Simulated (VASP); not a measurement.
System: SnS2 (Berndtite-2T), space group P-3m1.

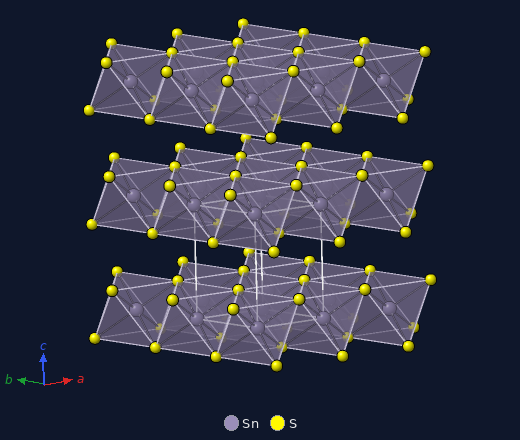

The structure (tin purple, sulfur yellow). 2×2×2 cells are drawn. Some periodic images of atoms are drawn too.

It takes space group P-3m1 (No. 164, trigonal). The conventional cell has a = 3.639 Å, b = 3.639 Å, c = 5.868 Å, α = 90.00°, β = 90.00°, γ = 120.00°. Sn has 6 S at 2.56 Å nearest. Nearest to S lie 3 Sn at 2.56 Å. Farther neighbours and most contacts between anions are not listed.

```
Sn S
1.0
     3.63900    0.00000    0.00000
    -1.81950    3.15147    0.00000
     0.00000    0.00000    5.86800
Sn S
1 2
Direct
  0.00000 0.00000 0.00000
  0.33333 0.66667 0.25000
  0.66667 0.33333 0.75000
```

Computed with VASP 6.6.1: PBE; plane waves and PAW (Sn_d_GW, S_GW). Run with PAW datasets (Sn_d_GW, S_GW), PAW release PBE 64, 6×6×4 k-mesh, ENCUT 330 eV, ISMEAR 0, SIGMA 0.01 eV.

The highest empty bands on the path are converged less tightly, to about 0.1 eV.

The database entry behind the starting cell differs from later determinations by our own check (c about 0.5 % short), so it need not match the best structure at ambient conditions.

Predict the electronic bands.

The 26 valence electrons fill 13 bands exactly, which allows a gap. The path shows an indirect gap of 1.42 eV (valence top between K and Γ, conduction bottom between L and M). The least direct gap is 1.94 eV.

The electronic bands at the labelled points (eV, zero at the valence-band top; v1 is the highest filled band, c1 the lowest empty one):

```
    point     v4     v3     v2     v1    c1    c2    c3    c4
        Γ  -0.67  -0.39  -0.39  -0.01  1.95  3.63  5.42  5.42
        M  -2.78  -2.59  -1.06  -0.31  1.71  4.46  5.92  6.11
        K  -3.60  -3.26  -1.44  -1.44  2.03  6.97  6.97  7.77
        Γ  -0.67  -0.39  -0.39  -0.01  1.95  3.63  5.42  5.42
        A  -0.76  -0.76  -0.25  -0.25  3.11  3.72  5.16  5.16
        L  -2.43  -1.84  -0.76  -0.67  1.49  4.67  5.52  6.35
        H  -4.13  -3.64  -0.37  -0.37  3.06  5.35  5.35  7.09
        A  -0.76  -0.76  -0.25  -0.25  3.11  3.72  5.16  5.16
jump to L  -2.43  -1.84  -0.76  -0.67  1.49  4.67  5.52  6.35
        M  -2.78  -2.59  -1.06  -0.31  1.71  4.46  5.92  6.11
jump to K  -3.60  -3.26  -1.44  -1.44  2.03  6.97  6.97  7.75
        H  -4.13  -3.64  -0.37  -0.37  3.06  5.35  5.35  7.09
```

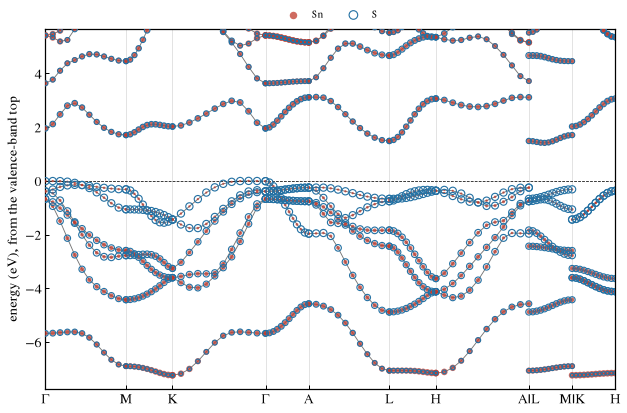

Electronic bands along the path; dots are coloured as in the legend, and their area grows with the weight.

Measured cost: 24 s on 8 MPI ranks of AMD EPYC 7R43 (Zen 3), shared host (VASP, SCF and bands, PBE, SnS2, 3 atoms, k-mesh 6×6×4, cutoff 330 eV).

[Lines on the potential files, build, host, timing and source positions are cut from VASP's logs without a mark.]

[Logs are printed without paths, hosts, clocks, repeated set-up lines and the standing remarks that a program may print on its own settings, such as how far it seeks lower states.]

[Hosts, paths, dates, database ids (printed as entryN), source tags and the programs' standing remarks are cut or masked in the printed files.]

[Pressures printed for these runs are not shown converged in the cutoff: they can be off by several GPa and have the wrong sign.]

[In band tables of VASP the shares of atoms and orbitals are scaled to a sum of 1 inside the atoms' spheres.]
